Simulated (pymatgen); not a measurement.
# Diffraction lines of LaRuSi₃

LaRuSi₃ is tetragonal, space group I4mm (No. 107). The neutron powder pattern was calculated from the crystal structure from 10° to 65° for neutrons of 1.5402 Å (kinematic theory, the nuclei alone scatter, the atoms at rest). Lines under 0.5 % of the strongest are left out.

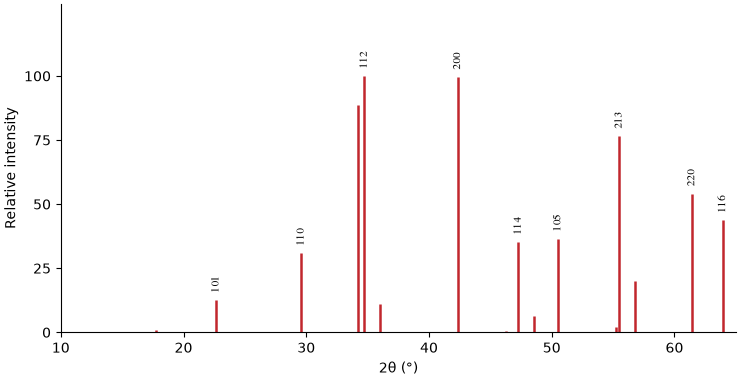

## Read from the plot

1. (200) stands at 42.33° and (004) at 36.02°. What are a and c of this tetragonal cell?
2. Which spacing of lattice planes gives the strongest line?
3. Where would the line at 63.92° stand with neutrons of 2.4 Å?

## Answers

1. (200) gives a = d√(h² + k²) = 2.133 × 2.000 = 4.27 Å; (004) gives c = 4d = 4 × 2.491 = 9.96 Å.
2. d = λ / (2 sin θ) = 1.5402 / (2 × sin 17.365°) = 2.580 Å; the planes are (112).
3. The spacing stays at 1.455 Å, so sin θ = 2.4 / (2 × 1.455) = 0.8247 and 2θ = 111.1°.

Measured cost: 2.6 s on 1 thread of Intel Xeon 6975P-C (Granite Rapids), shared host (pymatgen, neutron powder pattern, LaSi3Ru).
